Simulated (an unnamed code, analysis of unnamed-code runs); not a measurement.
**monolayer MgBr2 with F_Br-Bi_Mg**

Question: what does F_Br-Bi_Mg cost in monolayer MgBr2, which spin state does it take, and where do its states lie against the vacuum level? Model: a cell of 27 host atoms with 1 Br and 1 Mg taken out and 1 F and 1 Bi put in, with vacuum above and below.

Program: the unnamed code. Level of theory: plane-wave PAW DFT, PBE; supercells relaxed in a periodic cell with vacuum, the primitive cell and the final single points with the Coulomb interaction cut along the normal. Results are calculated unless marked as measured.

The database entry behind the starting cell has ideal inner coordinates that were not refined, so it need not match the best structure at ambient conditions.

### Step 1. The starting structure

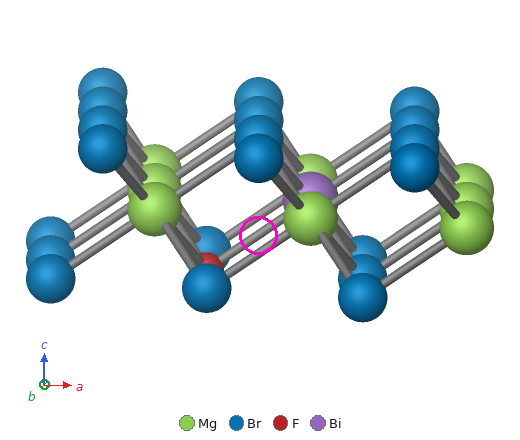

The starting structure, seen nearly edge on (magnesium green, bromine blue, fluorine red, bismuth purple). A ring marks the centre wherever it is empty. Some periodic images of atoms are drawn too.

The cell holds 27 atoms: 8 Mg, 17 Br, 1 F and 1 Bi. Cell: a = 11.641 Å, b = 11.641 Å, c = 33.000 Å, α = 90.0°, β = 90.0°, γ = 120.0°. It derives from MgBr2 (MgBr2 monolayer (from P-3m1)), repeated 3×3×1. Vacuum lies along c. Nearest the centre at fractional (0.667, 0.500, 0.476): F15 at 1.33 Å, Bi22 at 1.37 Å, Br23 at 3.00 Å, Br26 at 3.00 Å, Br24 at 3.05 Å, Br27 at 3.05 Å, Mg10 at 3.07 Å, Mg13 at 3.07 Å.

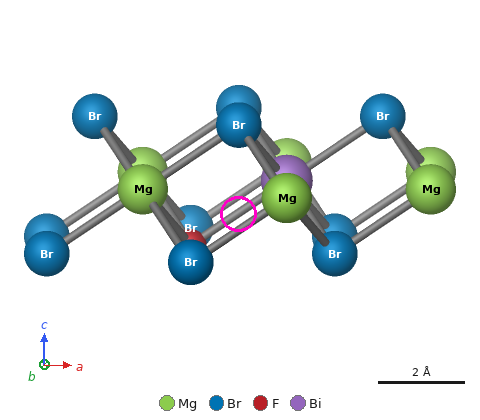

The atoms within 5 Å of the centre. A ring marks the centre wherever it is empty.

Coordinates:

```xyz
27
Lattice="11.6413 0.0000 0.0000 -5.8206 10.0817 0.0000 0.0000 0.0000 33.0000" Properties=species:S:1:pos:R:3
Mg    0.0000    2.2404   16.5000
Br    0.0000    0.0000   18.0081
Br    1.9402    1.1202   14.9919
Mg   -1.9402    5.6009   16.5000
Br   -1.9402    3.3606   18.0081
Br    0.0000    4.4807   14.9919
Mg   -3.8804    8.9615   16.5000
Br   -3.8804    6.7211   18.0081
Br   -1.9402    7.8413   14.9919
Mg    3.8804    2.2404   16.5000
Br    3.8804    0.0000   18.0081
Br    5.8206    1.1202   14.9919
Mg    1.9402    5.6009   16.5000
Br    1.9402    3.3606   18.0081
F     3.8804    4.4807   14.9919
Mg    0.0000    8.9615   16.5000
Br    0.0000    6.7211   18.0081
Br    1.9402    7.8413   14.9919
Mg    7.7609    2.2404   16.5000
Br    7.7609    0.0000   18.0081
Br    9.7011    1.1202   14.9919
Bi    5.8206    5.6009   16.5000
Br    5.8206    3.3606   18.0081
Br    7.7609    4.4807   14.9919
Mg    3.8804    8.9615   16.5000
Br    3.8804    6.7211   18.0081
Br    5.8206    7.8413   14.9919
```

The cell's shortest repeat is 11.6 Å.

### Step 2. The perfect sheet

One layer is cut from the bulk crystal and relaxed, atoms and in-plane cell, with the Coulomb interaction cut along the normal so that the layer doesn't feel its images.

cell/input.yaml

```yaml
crystal:
  lattice:
    - [3.81, 0.0, 0.0]
    - [-1.905, 3.299557, 0.0]
    - [0.0, 0.0, 27.13]
  atoms:
    - { symbol: Mg, position: [0.3333333, 0.6666667, 0.5] }
    - { symbol: Br, position: [0.0, 0.0, 0.5576852] }
    - { symbol: Br, position: [0.6666667, 0.3333333, 0.4423148] }
  periodic: [true, true, false]
basis:
  ecutwfc: 420
  xc_grid: 2
hamiltonian:
  xc: pbe
kpoints:
  mp_grid: { grid: [10, 10, 1] }
scf:
  occupations: { method: fermi_dirac, width: 0.02 }
  max_iter: 60
relax:
  f_tol: 0.005
  max_steps: 60
  cell: {}
output:
  forces: true
checkpoint:
  write: "../cell.run"
  compress: false
  write_wavefunctions: false
  write_every: 100000
```

Command:

```console
$ dft run input.yaml --threads 4 --pin off --max-ram 15073MiB --backend cpu --events-out ev --progress --plain --runs-dir out
```

Numbers of over 12 decimals in the logs are rounded to 6 here.

The program printed:

```text
[... repeated set-up lines and file paths are left out, and long positions are rounded to six places ...]
Warning: crystal.periodic: the lattice vector that does not repeat stood 0.000° off the slab's normal, 27.130 Å along it as the deck builds it. [...]
crystal.periodic: the lattice vector that does not repeat stood 0.000° off the slab's normal, 27.130 Å along it as the deck builds it. [...]
Engine: dft, aarch64-unknown-linux-gnu
Pseudopotentials: kind: paw
Pseudopotential: Mg, paw, valence charge 10, recommended cutoff 420 eV (normal), Mg.paw
Pseudopotential: Br, paw, valence charge 7, recommended cutoff 420 eV (normal), Br.paw
Functional definition: PBE
  parameter kappa = 0.804
  parameter beta = 0.066725
  exchange = pbe_x(kappa = kappa, mu = beta*pi^2/3)
  correlation = pbe_c(beta = beta)
Crystal: 3 atoms, lattice volume = 377.894 Å³
Basis set: ecut = 420 eV, 7409 PW (Γ), exchange–correlation on 54×54×432 points (8 copies of the dense FFT grid, shifted against one another)
Bands: 16, of which v1, the nominal top of the filled ones, is band 12 counted from 1 (11 counted from 0)
Symmetry: 12 space group operations
Space group: P-3m1 (ITA 164), of the structure as read, at distance tolerance 7.2e-5 Å
k-points: 14 of 100
Non-local potential: Mg, projectors of the file, l = 0: 3, l = 1: 2, l = 2: 1
Non-local potential: Br, projectors of the file, l = 0: 2, l = 1: 2, l = 2: 2
PAW form: soft (Blöchl's): semilocal exchange-correlation on the pseudo side does not see the compensation charge
PAW one-centre angular grid: Mg, 110 points (default); XC on 64 Gauss nodes
PAW one-centre angular grid: Br, 110 points (default); XC on 64 Gauss nodes
Initial density: superposition of atomic densities (neutral atoms: chi_scale 0, normalization atom), corrected by the library's trained network
Initial wavefunctions: pseudopotential atomic-orbital guess
Functional: x = pbe(κ = 0.804, μ = 0.219515), c = pbe(β = 0.066725)
SCF iter   1: F=—  HF=-7494.665970 eV  |F-HF|=—  |Δ(HF+E_count)|=         —  Δρ=3.38e-4  dr2=1.14e-3  ethr=1.77e-3  ⟨swp⟩=16.9  Hψ=2343  notcnv=0
preconditioner: auto → none  [insulator: Δε(μ)=4.709 eV  Ē_g=11.515 eV  σ=0.020 eV  W_gap=1.00  n_scr=16 (ndim 8)  ℏωp=7.6 eV  f_vac=0.764  D(μ)=0.00/eV (n_scr^D=0)  ε∞_Penn≈1.4]
SCF iter   2: F=—  HF=-7494.668142 eV  |F-HF|=—  |Δ(HF+E_count)|=   2.17e-3  Δρ=3.19e-4  dr2=1.57e-3  ethr=4.74e-6  ⟨swp⟩=3.9  Hψ=757  notcnv=0
SCF iter   3: F=—  HF=-7494.667812 eV  |F-HF|=—  |Δ(HF+E_count)|=   3.30e-4  Δρ=1.25e-4  dr2=8.13e-5  ethr=4.74e-6  ⟨swp⟩=2.0  Hψ=352  notcnv=0
SCF iter   4: F=—  HF=-7494.668004 eV  |F-HF|=—  |Δ(HF+E_count)|=   1.92e-4  Δρ=3.51e-5  dr2=1.01e-5  ethr=3.39e-7  ⟨swp⟩=3.4  Hψ=498  notcnv=0
[...]
relax step   2: F+E_penalty+E_count = -7494.67514759 eV  Δ(F+E_penalty+E_count) = -7.138e-3 eV  max|allowed force component| = 2.498e-1 eV/Å  Δτ_max = 0.0929 Å  P = +0.660 N/m  Ω = 388.485 Å³  energy of the carried Pulay correction = -1.354e-4 eV  fix = [c, alpha, beta]  reactions: c +0.000 N/m  (6 SCF iters, dr2 threshold 3.00e-7 eV, accepted)
[...]
relax step   5: F+E_penalty+E_count = -7494.68636240 eV  Δ(F+E_penalty+E_count) = -4.874e-4 eV  max|allowed force component| = 1.056e-3 eV/Å  Δτ_max = 0.0030 Å  P = +0.018 N/m  Ω = 391.994 Å³  energy of the carried Pulay correction = -1.794e-4 eV  fix = [c, alpha, beta]  reactions: c +0.000 N/m  (5 SCF iters, dr2 threshold 4.73e-8 eV, accepted)
[...]
relax step   6: F+E_penalty+E_count = -7494.68652182 eV  Δ(F+E_penalty+E_count) = -1.594e-4 eV  max|allowed force component| = 1.111e-3 eV/Å  Δτ_max = 0.0000 Å  P = +0.016 N/m  Ω = 391.994 Å³  fix = [c, alpha, beta]  reactions: c +0.000 N/m  stress off target by 1.64e-2 N/m on what of the cell is left free  SCF on the basis re-selected at this cell (its energy is not comparable with the rows above)  (6 SCF iters)
basis re-selected at this cell: Δ(F+E_penalty+E_count) = -1.594e-4 eV, ΔP = -0.002 N/m vs the last step (what re-selecting the basis moved, of the pressure what is left beyond the Pulay correction that the steps carried, after the strain that the cell walked [...]
SCF converged after 6 iterations
Free energy (F): -7494.686522 eV
Harris-Foulkes:  -7494.686522 eV  (|F-HF|=4.56e-9)
Internal energy: -7494.686522 eV  (E = F + TS)
E sigma→0 (E₀):  -7494.686522 eV
Fermi energy:    -5.018149 eV
--- Per-component energies (eV) ---
  E_band       = -639.875199
  E_kinetic    = 343.265792
  E_local      = -26324.081753  (includes V_loc(G=0)·N_el)
  E_nonlocal   = 235.972133
  E_hartree    = 12701.255157
  E_xc         = -558.434280
  E_vxc        = -245.096966  (∫ρ·V_xc dr)
  E_paw        = -4786.289822  (= ΣΔE_a)
  E_vpaw       = -52.444715  (= ΣTr[D̂ρ^β])
  E_aug_tail   = -0.000007  (compensation charges beyond the density's cutoff)
  E_ewald      = 10893.626258
  E_smearing   = -0.000000  (= −TS)
  E_closure    = -0.000000  (closes the sum)
  Σ components = -7494.686522   (vs F -7494.686522, Δ=0.00e0)
--- Forces (eV/Å), atoms counted from 1 ---
  atom   1  Mg     0.00000000     0.00000000     0.00000000
  atom   2  Br     0.00000000    -0.00000000    -0.00111107
  atom   3  Br     0.00000000     0.00000000     0.00111107
  max |Σ_I F_I| component: 0.00e0 eV/Å
--- 2D stress c σ (N/m, compression-positive) ---
        0.016415       0.000000      -0.000000
       -0.000000       0.016415      -0.000000
       -0.000000      -0.000000       0.000000
  P = ½ c Tr σ = 0.0164 N/m
--- Relaxed structure (5 steps of the walk, 5 accepted, 1 SCFs on fresh bases) ---
  F+E_penalty+E_count = -7494.68652182 eV   max|allowed force component| = 1.111e-3 eV/Å   (the final SCF, on the basis selected at the relaxed cell)
  cell:  # Å, volume = 391.9941 Å³
    - [3.880431, 0.0, 0]
    - [-1.940216, 3.360552, 0]
    - [0, 0, 30.059997904]
  atoms:
    - { symbol: Mg, position: [0.333333, 0.666667, 0.451264] }
    - { symbol: Br, position: [-1.1046907187766555e-18, 0, 0.501435] }
    - { symbol: Br, position: [0.666667, 0.333333, 0.401093] }
```

Wall time 8.2 s (4 threads of Arm Neoverse V1, shared host); peak memory 0.61 GiB; 29 s of CPU time.

The in-plane vectors went from 3.810 and 3.810 Å, as in the bulk, to 3.880 and 3.880 Å; the layer is 3.02 Å thick between its outer atoms.

### Step 3. Does the sheet stay flat and symmetric?

The defect-free supercell is relaxed from atoms displaced by 0.08 Å at random. A buckling or a charge-density wave of the sheet itself would otherwise be counted to the defect.

pristine.relax/input.yaml

```yaml
crystal:
  lattice:
    - [11.6412933903, 0.0, 0.0]
    - [-5.8206466952, 10.0816558089, 0.0]
    - [0.0, 0.0, 15.0]
  atoms:
    - { symbol: Mg, position: [0.1111111111, 0.2222222222, 0.5] }
    - { symbol: Br, position: [0.0, 0.0, 0.6005422837] }
    - { symbol: Br, position: [0.2222222222, 0.1111111111, 0.3994577163] }
    - { symbol: Mg, position: [0.1111111111, 0.5555555556, 0.5] }
[... 17 atom lines left out ...]
    - { symbol: Mg, position: [0.7777777778, 0.5555555556, 0.5] }
    - { symbol: Br, position: [0.6666666667, 0.3333333333, 0.6005422837] }
    - { symbol: Br, position: [0.8888888889, 0.4444444444, 0.3994577163] }
    - { symbol: Mg, position: [0.7777777778, 0.8888888889, 0.5] }
    - { symbol: Br, position: [0.6666666667, 0.6666666667, 0.6005422837] }
    - { symbol: Br, position: [0.8888888889, 0.7777777778, 0.3994577163] }
basis:
  ecutwfc: 420
  xc_grid: 2
hamiltonian:
  xc: pbe
kpoints:
  mp_grid: { grid: [2, 2, 1] }
scf:
  occupations: { method: fermi_dirac, width: 0.01 }
  max_iter: 60
output:
  forces: true
relax:
  f_tol: 0.015
  max_steps: 100
  random_displacement: { amplitude: 0.08, seed: 10008 }
```

The program printed:

```text
[...]
Crystal: 27 atoms, lattice volume = 1760.453 Å³
Basis set: ecut = 420 eV, 34449 PW (Γ), exchange–correlation on 160×160×216 points (8 copies of the dense FFT grid, shifted against one another)
Bands: 135, of which v1, the nominal top of the filled ones, is band 108 counted from 1 (107 counted from 0)
Symmetry: 1 space group operations
k-points: 4
[...]
SCF iter   1: F=—  HF=-67451.872380 eV  |F-HF|=—  |Δ(HF+E_count)|=         —  Δρ=4.79e-4  dr2=4.86e-3  ethr=1.77e-3  ⟨swp⟩=9.5  Hψ=2757  notcnv=0  defer=48
[...]
SCF iter   6: F=-67451.882309 eV  HF=-67451.882309 eV  |F-HF|=2.76e-8  |Δ(HF+E_count)|=   5.51e-8  Δρ=1.69e-6  dr2=6.72e-8  ethr=5.58e-10  ⟨swp⟩=2.0  Hψ=1710  notcnv=0
SCF 1 converged in 6 iterations: F = -67451.882309 eV  dr2 = 6.72e-8
[...]
- { symbol: Mg, position: [0.108936, 0.555109, 0.500377] }
    - { symbol: Br, position: [-0.002194, 0.332870, 0.600848] }
    - { symbol: Br, position: [0.220077, 0.444048, 0.399828] }
    - { symbol: Mg, position: [0.109000, 0.888434, 0.500266] }
    - { symbol: Br, position: [-0.002215, 0.666210, 0.600810] }
    - { symbol: Br, position: [0.220088, 0.777276, 0.399791] }
    - { symbol: Mg, position: [0.442277, 0.221745, 0.500165] }
    - { symbol: Br, position: [0.331222, -0.000433, 0.600768] }
    - { symbol: Br, position: [0.553404, 0.110601, 0.399699] }
    - { symbol: Mg, position: [0.442310, 0.555122, 0.500328] }
[...]
- { symbol: Mg, position: [0.442330, 0.888413, 0.500299] }
[...]
- { symbol: Mg, position: [0.775633, 0.221784, 0.500227] }
[...]
- { symbol: Mg, position: [0.775594, 0.555087, 0.500209] }
    - { symbol: Br, position: [0.664465, 0.332857, 0.600717] }
    - { symbol: Br, position: [0.886775, 0.444017, 0.399737] }
    - { symbol: Mg, position: [0.775712, 0.888467, 0.500241] }
    - { symbol: Br, position: [0.664574, 0.666236, 0.600780] }
    - { symbol: Br, position: [0.886793, 0.777340, 0.399712] }
[key lines of the parts left out:]
SCF converged after 5 iterations
Free energy (F): -67452.175421 eV
Fermi energy:    -0.977989 eV
```

Run time: 54 s. Hardware: 4 threads; peak memory 4.1 GiB.

A first try of the k-points missed the dense mesh's energy by 27 meV an atom, so the mesh was refined. At a 2×2×1 Γ-centred mesh the symmetric supercell lies within 1 meV an atom of the primitive cell's dense mesh.

It returns to the energy of the symmetric cell, so the symmetric sheet is kept as the host.

### Step 4. Band edges against the vacuum level

With the interaction cut along the normal, the potential far from the sheet is the zero of energy, so band edges and defect states of different cells share one scale, as long as a cell has no dipole along the normal.

host/input.yaml

```yaml
crystal:
  lattice:
    - [3.8804311301, 0.0, 0.0]
    - [-1.9402155651, 3.3605519363, 0.0]
    - [0.0, 0.0, 33.0]
  atoms:
    - { symbol: Mg, position: [0.3333333333, 0.6666666667, 0.5] }
    - { symbol: Br, position: [0.0, 0.0, 0.5457010381] }
    - { symbol: Br, position: [0.6666666667, 0.3333333333, 0.4542989619] }
  periodic: [true, true, false]
basis:
  ecutwfc: 420
  xc_grid: 2
hamiltonian:
  xc: pbe
kpoints:
  mp_grid: { grid: [6, 6, 1] }
  band_path: { path: [VBM, CBM], npoints: 1 }
scf:
  occupations: { method: fixed }
  max_iter: 60
output:
  forces: true
  eigenvalues: true
  write_potential: true
  volumetric_format: npy
```

The program printed:

```text
[...]
Crystal: 3 atoms, lattice volume = 430.333 Å³
Basis set: ecut = 420 eV, 8499 PW (Γ), exchange–correlation on 54×54×450 points (8 copies of the dense FFT grid, shifted against one another)
Bands: 16, of which v1, the nominal top of the filled ones, is band 12 counted from 1 (11 counted from 0)
Symmetry: 12 space group operations
[...]
k-points: 7 of 36
[...]
SCF iter   1: F=—  HF=-7494.684855 eV  |F-HF|=—  |Δ(HF+E_count)|=         —  Δρ=2.90e-4  dr2=4.79e-4  ethr=1.77e-3  ⟨swp⟩=8.1  Hψ=776  notcnv=0  defer=14
[...]
SCF iter   7: F=-7494.686160 eV  HF=-7494.686160 eV  |F-HF|=3.46e-9  |Δ(HF+E_count)|=   1.73e-8  Δρ=8.08e-7  dr2=5.57e-9  ethr=4.17e-10  ⟨swp⟩=27.4  Hψ=1496  notcnv=0
SCF 1 converged in 7 iterations: F = -7494.686160 eV  dr2 = 5.57e-9
[...]
NSCF: frozen V_eff on 7 k-points
[...]
SCF converged after 7 iterations
Free energy (F): -7494.686160 eV
[...]
Internal energy: -7494.686160 eV  (E = F + TS)
E sigma→0 (E₀):  -7494.686160 eV
Fermi energy:    -7.415013 eV
[...]
--- Forces (eV/Å), atoms counted from 1 ---
  atom   1  Mg     0.00000000     0.00000000     0.00000000
  atom   2  Br     0.00000000     0.00000000    -0.00133494
  atom   3  Br    -0.00000000    -0.00000000     0.00133494
  max |Σ_I F_I| component: 9.25e-18 eV/Å
--- Band table (eV; the first three rows and the last of 7) ---
[...]
[... further k-points left out ...]
  ° read free of the cell's end (the report's vacuum.weakly_bound_levels)
```

Elapsed: 2.6 s, on 4 threads; peak memory 0.57 GiB.

Reading the cycles: dr2 is the Hartree energy of the density residual (eV), the measure of convergence; HF is the Harris–Foulkes estimate of the energy, which meets the free energy F at convergence.

The band edges were searched for over the zone, on the density of this mesh. The valence top lies 7.42 eV and the conduction bottom 2.65 eV below the vacuum level: a gap of 4.77 eV.

[end of part 1 of 3]

[Logs are printed without paths, hosts, clocks, repeated set-up lines and the standing remarks that a program may print on its own settings, such as how far it seeks lower states.]

[Hosts, paths, dates, database ids (printed as entryN), source tags and the programs' standing remarks are cut or masked in the printed files.]

[Maps of the electrostatic potential energy from the unnamed code leave out the sawtooth potential of an applied field or a dipole correction, so their vacuum need not be flat.]
